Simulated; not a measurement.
# Geometry relaxation, with input and output: ZrS

System: ZrS (8 atoms in the cell).
Method: DFT PBEsol, scalar-relativistic, plane waves, PAW, no spin polarisation.

The structure derives from an entry of the Crystallography Open Database. It belongs to a series of runs on one base structure; here: 0 of 4 Zr sites taken by Mn, cell and atoms relaxed.

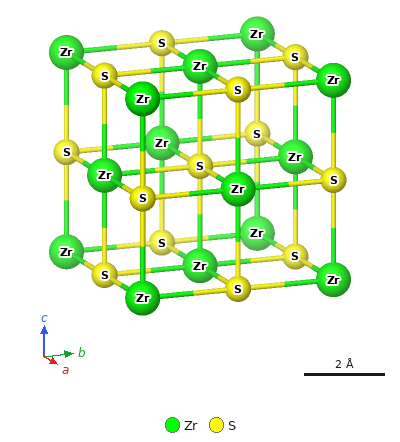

The structure as given in the input (ball-and-stick view of the cell of the calculation, seen slightly off an axis). An atom can appear more than once, as a periodic image. Near neighbours in the periodic cell (some may lie outside the picture): Zr has 6 S at 2.58 Å; S has 6 Zr at 2.58 Å.

**Summary**

| quantity | value |
| --- | --- |
| outcome | converged |
| space group (tolerance 0.01 Å) | Fm-3m (225) |
| electrons treated | 72 |
| free energy | −20066.4252 eV |
| Fermi energy | 15.323 eV |
| gap on the k-point mesh | none (metallic) |
| pressure | −0.03 GPa |
| final volume | 137.88 Å³ |
| largest force (length of the vector) at the end | under 0.001 eV/Å |
| final cell | a = 5.166 Å, b = 5.166 Å, c = 5.166 Å, α = 90.00°, β = 90.00°, γ = 90.00° |
| hardware | 1 thread of Intel Xeon (Sapphire Rapids), 32 GiB of memory available, shared host |
| wall time | 20 s |
| peak memory | 0.54 GiB |

**Input file**
```yaml
crystal:
  lattice:
    - [5.1661507, 0.0, 0.0]
    - [0.0, -5.1661507, 0.0]
    - [0.0, 0.0, -5.1661507]
  atoms:
    - { symbol: Zr, position: [0.0, 1.0, 1.0] }
    - { symbol: Zr, position: [0.5, 0.5, 1.0] }
    - { symbol: Zr, position: [0.5, 1.0, 0.5] }
    - { symbol: Zr, position: [0.0, 0.5, 0.5] }
    - { symbol: S, position: [0.5, 1.0, 1.0] }
    - { symbol: S, position: [0.0, 0.5, 1.0] }
    - { symbol: S, position: [0.0, 1.0, 0.5] }
    - { symbol: S, position: [0.5, 0.5, 0.5] }
basis:
  ecutwfc: 420
kpoints:
  mp_grid: { grid: [8, 8, 8] }
hamiltonian:
  xc: pbesol
scf:
  occupations: { method: gaussian, width: 0.1 }
output:
  forces: true
  stress: true
  eigenvalues: true
relax:
  adjacent_minimum: "off"
  f_tol: 0.015
  max_steps: 60
  cell: { stress_tol: 0.15 }
```

Run as:
```bash
dft run input.yaml --threads 1 --pin off --max-ram 2560MiB --backend cpu --events-out ev --progress --plain --runs-dir out
```

**Log**
```
Engine: dft, x86_64-unknown-linux-gnu
Pseudopotentials: kind: paw
Pseudopotential: Zr, paw, valence charge 12, recommended cutoff 420 eV (normal), Zr.paw
Pseudopotential: S, paw, valence charge 6, recommended cutoff 420 eV (normal), S.paw
Functional definition: PBEsol
  exchange = pbesol_x
  correlation = pbesol_c
Crystal: 8 atoms, lattice volume = 137.880 Å³
Basis set: ecut = 420 eV, 2721 PW (Γ), exchange–correlation on 72×72×72 points (8 copies of the dense FFT grid, shifted against one another)
Bands: 44, of which v1, the nominal top of the filled ones, is band 36 counted from 1 (35 counted from 0)
Symmetry: 192 space group operations
Space group: Fm-3m (ITA 225), of the structure as read, at distance tolerance 5.2e-5 Å
k-points: 35 of 512
Non-local potential: Zr, projectors of the file, l = 0: 3, l = 1: 2, l = 2: 2, l = 3: 2
Non-local potential: S, projectors of the file, l = 0: 2, l = 1: 2, l = 2: 2
PAW form: soft (Blöchl's): semilocal exchange-correlation on the pseudo side does not see the compensation charge
PAW frozen core: Zr, regenerated for the run's functional, and the local potential with it (the file was generated under x = pbe(κ = 0.804, μ = 0.2195149727645171), c = pbe(β = 0.06672455060314922))
PAW frozen core: S, regenerated for the run's functional, and the local potential with it (the file was generated under x = pbe(κ = 0.804, μ = 0.2195149727645171), c = pbe(β = 0.06672455060314922))
PAW one-centre angular grid: Zr, 590 points (default); XC on 64 Gauss nodes
PAW one-centre angular grid: S, 110 points (default); XC on 64 Gauss nodes
Initial density: superposition of atomic densities (neutral atoms: chi_scale 0, normalization atom), corrected by the library's trained network
Initial wavefunctions: pseudopotential atomic-orbital guess
Functional: x = pbesol(κ = 0.804, μ = 0.12345679012345678), c = pbesol(β = 0.046)
SCF iter   1: F=—  HF=-20066.438102 eV  |F-HF|=—  |Δ(HF+E_count)|=         —  Δρ=4.48e-3  dr2=3.24e-2  ethr=1.77e-3  ⟨swp⟩=5.7  Hψ=5954  notcnv=0
preconditioner: auto → Kerker (q_TF=auto, 2.448 Å⁻¹)  [metal: Δε(μ)=0.018 eV  Ē_g=7.955 eV  σ=0.100 eV  W_gap=0.10  n_scr=32 (ndim 8)  ℏωp=20.0 eV  f_vac=0.000  D(μ)=6.15/eV (n_scr^D=56)]
SCF iter   2: F=—  HF=-20066.427556 eV  |F-HF|=—  |Δ(HF+E_count)|=   1.05e-2  Δρ=2.41e-3  dr2=9.13e-3  ethr=4.50e-5  ⟨swp⟩=2.5  Hψ=2979  notcnv=0
SCF iter   3: F=—  HF=-20066.425142 eV  |F-HF|=—  |Δ(HF+E_count)|=   2.41e-3  Δρ=3.99e-4  dr2=2.43e-4  ethr=1.27e-5  ⟨swp⟩=2.0  Hψ=2147  notcnv=0
SCF iter   4: F=—  HF=-20066.425111 eV  |F-HF|=—  |Δ(HF+E_count)|=   3.09e-5  Δρ=9.51e-5  dr2=8.50e-6  ethr=3.38e-7  ⟨swp⟩=2.1  Hψ=2261  notcnv=0
SCF iter   5: F=—  HF=-20066.425235 eV  |F-HF|=—  |Δ(HF+E_count)|=   1.24e-4  Δρ=1.96e-5  dr2=4.83e-7  ethr=1.18e-8  ⟨swp⟩=2.4  Hψ=2748  notcnv=0
SCF iter   6: F=-20066.425235 eV  HF=-20066.425235 eV  |F-HF|=4.47e-10  |Δ(HF+E_count)|=   5.42e-8  Δρ=3.87e-6  dr2=1.22e-8  ethr=1.39e-10  ⟨swp⟩=7.8  Hψ=5892  notcnv=0
SCF 1 converged in 6 iterations: F = -20066.425235 eV  dr2 = 1.22e-8
  greatest PAW one-centre occupation: 0.996 electrons in one spin orbital (limit 2), on the Zr atom at site 3 (counted from 0), in its partial waves of l = 0
relax step   1: F+E_penalty+E_count = -20066.42523483 eV  Δ(F+E_penalty+E_count) = +0.000e0 eV  max|allowed force component| = 3.255e-29 eV/Å  Δτ_max = 0.0000 Å  P = -0.032 GPa  Ω = 137.880 Å³  (6 SCF iters, dr2 threshold 1.00e-7 eV, accepted)
Initial density: handed on by an earlier stage of this run
Initial wavefunctions: pseudopotential atomic-orbital guess (no wavefunctions were taken with the density)
iter 1 solved again at ethr=2.05e-8 eV; its pass at ethr=3.10e-3 eV (dr2=1.48e-5 eV) is discarded
SCF iter   1: F=—  HF=-20066.425113 eV  |F-HF|=—  |Δ(HF+E_count)|=         —  Δρ=4.77e-6  dr2=1.49e-8  ethr=2.05e-8  ⟨swp⟩=3.8  Hψ=10709  notcnv=0
preconditioner: auto → Kerker (q_TF=auto, 2.448 Å⁻¹)  [metal: Δε(μ)=0.023 eV  Ē_g=7.975 eV  σ=0.100 eV  W_gap=0.13  n_scr=32 (ndim 8)  ℏωp=20.0 eV  f_vac=0.000  D(μ)=6.14/eV (n_scr^D=56)]
SCF iter   2: F=—  HF=-20066.425235 eV  |F-HF|=—  |Δ(HF+E_count)|=   1.21e-4  Δρ=2.39e-6  dr2=4.56e-9  ethr=2.07e-11  ⟨swp⟩=3.4  Hψ=3873  notcnv=0
SCF iter   3: F=-20066.425235 eV  HF=-20066.425235 eV  |F-HF|=2.15e-10  |Δ(HF+E_count)|=   1.06e-9  Δρ=7.67e-7  dr2=5.25e-10  ethr=1.00e-12  ⟨swp⟩=3.4  Hψ=6183  notcnv=0
SCF 2 converged in 3 iterations: F = -20066.425235 eV  dr2 = 5.25e-10
relax step   2: F+E_penalty+E_count = -20066.42523483 eV  Δ(F+E_penalty+E_count) = -1.222e-9 eV  max|allowed force component| = 3.747e-29 eV/Å  Δτ_max = 0.0000 Å  P = -0.032 GPa  Ω = 137.880 Å³  stress off target by 3.18e-2 GPa  SCF on the basis re-selected at this cell (its energy is not comparable with the rows above)  (3 SCF iters)
basis re-selected at this cell: Δ(F+E_penalty+E_count) = -1.222e-9 eV, ΔP = +0.000 GPa vs the last step (what re-selecting the basis moved, of the pressure what is left beyond the Pulay correction that the steps carried, after the strain that the cell walked since its last selection, with what the two solves' SCF thresholds leave and, on support functions, any second-order correction that the steps lacked; it is no measure of the basis error at this ecutwfc). This SCF's stress stands 3.18e-2 GPa from its target on what of the cell is left free (relax.cell.stress_tol is 1.50e-1 GPa) and its largest allowed force component is 3.75e-29 eV/Å (relax.f_tol is 1.50e-2 eV/Å): within both
SCF converged after 3 iterations
Free energy (F): -20066.425235 eV
Harris-Foulkes:  -20066.425235 eV  (|F-HF|=2.15e-10)
Internal energy: -20066.394517 eV  (E = F + TS)
E sigma→0 (E₀):  -20066.409876 eV
Entropy (-TS):   -0.030717 eV (-3.840 meV/atom)
Fermi energy:    15.323104 eV
--- Per-component energies (eV) ---
  E_band       = -240.426100
  E_kinetic    = 1785.949193
  E_local      = -2688.691804  (includes V_loc(G=0)·N_el)
  E_nonlocal   = 438.105667
  E_hartree    = 849.123436
  E_xc         = -1038.669746
  E_vxc        = -1127.619796  (∫ρ·V_xc dr)
  E_paw        = -13937.755489  (= ΣΔE_a)
  E_vpaw       = -346.416315  (= ΣTr[D̂ρ^β])
  E_aug_tail   = 0.000108  (compensation charges beyond the density's cutoff)
  E_ewald      = -5475.366561
  E_core_change = 0.910679  (= ΣΔE_core)
  E_smearing   = -0.030717  (= −TS)
  E_closure    = 0.000000  (closes the sum)
  Σ components = -20066.425235   (vs F -20066.425235, Δ=0.00e0)
--- Forces (eV/Å), atoms counted from 1 ---
  atom   1  Zr    -0.00000000     0.00000000     0.00000000
  atom   2  Zr     0.00000000     0.00000000    -0.00000000
  atom   3  Zr    -0.00000000     0.00000000     0.00000000
  atom   4  Zr     0.00000000     0.00000000     0.00000000
  atom   5  S      0.00000000    -0.00000000     0.00000000
  atom   6  S      0.00000000    -0.00000000    -0.00000000
  atom   7  S      0.00000000    -0.00000000     0.00000000
  atom   8  S      0.00000000     0.00000000     0.00000000
  max |Σ_I F_I| component: 1.08e-28 eV/Å
--- Stress (GPa, compression-positive) ---
       -0.031798      -0.000000       0.000000
       -0.000000      -0.031798      -0.000000
        0.000000       0.000000      -0.031798
  P = ⅓ Tr σ = -0.0318 GPa (-0.318 kbar)
--- Band table (eV; the first three rows and the last of 35) ---
  k-point 0: bands = ["-34.4973", "-34.4531", "-34.4531", "-34.4531", "-12.8253", "-12.8253", "-12.8253", "-12.6251", "-12.6251", "-12.6251", "-12.6251", "-12.6251", "-12.6251", "-12.4934", "-12.4934", "-12.4934", "-0.7636", "0.1305", "0.1305", "0.1305", "8.9509", "8.9509", "8.9509", "10.8027", "10.8027", "10.8027", "10.8027", "10.8027", "10.8027", "11.5905", "11.5905", "11.5905", "11.7650", "11.7650", "11.7650", "13.8055", "13.8055", "13.8055", "14.5277", "14.5277", "15.7979", "15.7979", "15.7979", "17.4827"]
  k-point 1: bands = ["-34.4956", "-34.4548", "-34.4531", "-34.4531", "-12.8178", "-12.8178", "-12.8162", "-12.6328", "-12.6328", "-12.6282", "-12.6282", "-12.6201", "-12.6201", "-12.5100", "-12.4985", "-12.4985", "-0.6903", "0.1472", "0.1793", "0.1793", "8.8061", "8.9622", "8.9622", "10.4065", "10.4065", "10.4690", "10.4690", "10.7940", "10.7940", "11.1152", "11.6046", "11.6046", "11.6522", "12.1396", "12.1396", "13.6822", "14.1118", "14.1118", "14.5688", "15.1163", "15.7402", "16.0915", "16.0915", "17.6927"]
  k-point 2: bands = ["-34.4908", "-34.4595", "-34.4530", "-34.4530", "-12.7963", "-12.7963", "-12.7889", "-12.6548", "-12.6548", "-12.6359", "-12.6359", "-12.6059", "-12.6059", "-12.5552", "-12.5128", "-12.5128", "-0.4923", "0.1716", "0.3013", "0.3013", "8.5126", "9.0036", "9.0036", "9.7922", "9.7922", "9.9087", "9.9087", "10.0221", "10.7813", "10.7813", "11.3036", "11.3036", "11.8341", "13.0840", "13.0840", "13.3597", "14.6883", "14.8339", "14.8339", "15.5810", "15.9413", "16.6042", "16.6042", "17.2226"]
  k-point 34: bands = ["-34.4636", "-34.4636", "-34.4636", "-34.4636", "-12.9209", "-12.9209", "-12.9209", "-12.9209", "-12.5300", "-12.5300", "-12.5300", "-12.5300", "-12.5300", "-12.5300", "-12.5300", "-12.5300", "0.9854", "0.9854", "0.9854", "0.9854", "7.0104", "7.0104", "7.0104", "7.0104", "9.1291", "9.1291", "9.1291", "9.1291", "9.1291", "9.1291", "9.1291", "9.1291", "16.8617", "16.8617", "16.8617", "16.8617", "16.8617", "16.8617", "16.8617", "16.8617", "17.1818", "17.1818", "17.1818", "17.1818"]
--- Relaxed structure (1 steps of the walk, 1 accepted, 1 SCFs on fresh bases) ---
  F+E_penalty+E_count = -20066.42523483 eV   max|allowed force component| = 3.747e-29 eV/Å   (the final SCF, on the basis selected at the relaxed cell)
  cell:  # Å, volume = 137.8800 Å³
    - [5.1661507, 0.0, 0.0]
    - [0.0, -5.1661507, 0.0]
    - [0.0, 0.0, -5.1661507]
  atoms:
    - { symbol: Zr, position: [0.0, 1.0, 1.0] }
    - { symbol: Zr, position: [0.5, 0.5, 1.0] }
    - { symbol: Zr, position: [0.5, 1.0, 0.5] }
    - { symbol: Zr, position: [0.0, 0.5, 0.5] }
    - { symbol: S, position: [0.5, 1.0, 1.0] }
    - { symbol: S, position: [0.0, 0.5, 1.0] }
    - { symbol: S, position: [0.0, 1.0, 0.5] }
    - { symbol: S, position: [0.5, 0.5, 0.5] }
```

**Trajectory as extended XYZ (Å, eV, eV/Å), 2 frames, from step=1 to step=2**
```
8
Lattice="5.1662 0.0000 0.0000 0.0000 -5.1662 0.0000 0.0000 0.0000 -5.1662" Properties=species:S:1:pos:R:3:forces:R:3 step=1 energy=-20066.42523 pressure_GPa=-0.03
Zr    0.0000   -5.1662   -5.1662    0.0000   0.0000   0.0000
Zr    2.5831   -2.5831   -5.1662    0.0000   0.0000   0.0000
Zr    2.5831   -5.1662   -2.5831    0.0000   0.0000   0.0000
Zr    0.0000   -2.5831   -2.5831    0.0000   0.0000   0.0000
S     2.5831   -5.1662   -5.1662    0.0000   0.0000   0.0000
S     0.0000   -2.5831   -5.1662    0.0000   0.0000   0.0000
S     0.0000   -5.1662   -2.5831    0.0000   0.0000   0.0000
S     2.5831   -2.5831   -2.5831    0.0000   0.0000   0.0000
8
Lattice="5.1662 0.0000 0.0000 0.0000 -5.1662 0.0000 0.0000 0.0000 -5.1662" Properties=species:S:1:pos:R:3:forces:R:3 step=2 energy=-20066.42523 pressure_GPa=-0.03
Zr    0.0000   -5.1662   -5.1662    0.0000   0.0000   0.0000
Zr    2.5831   -2.5831   -5.1662    0.0000   0.0000   0.0000
Zr    2.5831   -5.1662   -2.5831    0.0000   0.0000   0.0000
Zr    0.0000   -2.5831   -2.5831    0.0000   0.0000   0.0000
S     2.5831   -5.1662   -5.1662    0.0000   0.0000   0.0000
S     0.0000   -2.5831   -5.1662    0.0000   0.0000   0.0000
S     0.0000   -5.1662   -2.5831    0.0000   0.0000   0.0000
S     2.5831   -2.5831   -2.5831    0.0000   0.0000   0.0000
```

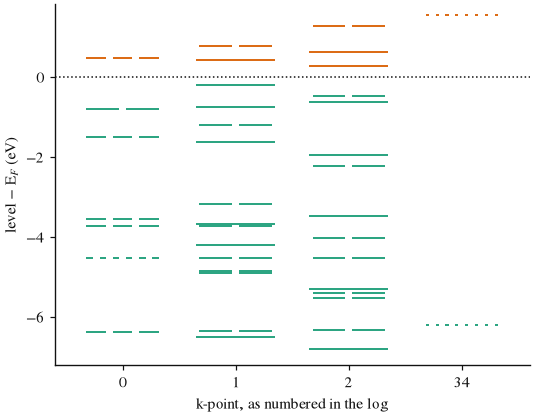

Kohn–Sham levels near the Fermi level (dotted) at the few k-points that the log prints; levels within 0.02 eV of each other stand side by side. The system is metallic on the full mesh.
